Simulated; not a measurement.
# Two ways to exchange couplings in BaFeO₃

BaFeO₃ in the cubic space group Pm3̄m; a = 3.952 Å. Both sets of couplings belong to the same ferromagnetic state, computed with PBEsol+U (a plane-wave cutoff of 420 eV and 8 × 8 × 8 k-points), with U = 4.5 eV on Fe d. One comes from small turns of the moments, whose directions were held while everything else could respond; the other from the magnetic force theorem: the moments turn rigidly by small angles and nothing else responds. Energies follow E = −Σ J(ij) e(i)·e(j) with each pair counted twice, so J > 0 favours parallel moments.

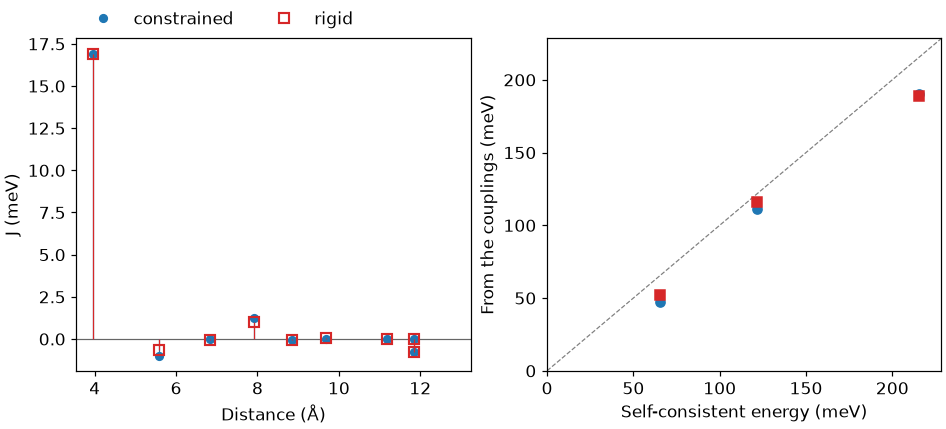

At 3.95 Å, where coupling is strongest, J is 16.9 meV with constrained and 16.9 meV with rigid moments. The second plot sets the energies of three other collinear orders, as the couplings predict them, against self-consistent runs (all per magnetic atom and from this state). The constrained set is off by 25.4 meV at most, the rigid one by 26.5 meV, and neither is better throughout. Rigid moments are the cheaper approximation; they can miss the size of a coupling and at times its sign. The real crystal takes a spiral order below about 111 K (arXiv:1409.5538); these couplings favour a collinear order instead. The cell is a computed one from the Materials Project, not a measured one.

What the underlying runs cost (PBEsol+U, spin-polarised, BaFeO3, cutoff 420 eV), all on 4 threads of Arm Neoverse V1, shared host:

| run | atoms | k-mesh | runs | wall time |
| --- | --- | --- | --- | --- |
| SCF | 10 | 4×8×8 | 1 | 4.8 s |
| SCF | 10 | 8×8×4 | 1 | 11 s |
| SCF | 10 | 8×4×8 | 1 | 13 s |
| SCF, exchange couplings and bands, from a saved state | 5 | 8×8×8 | 2 | 11 to 64 s each |

Each time is that of one step. Some steps read the files of earlier runs, which need not all be listed here.
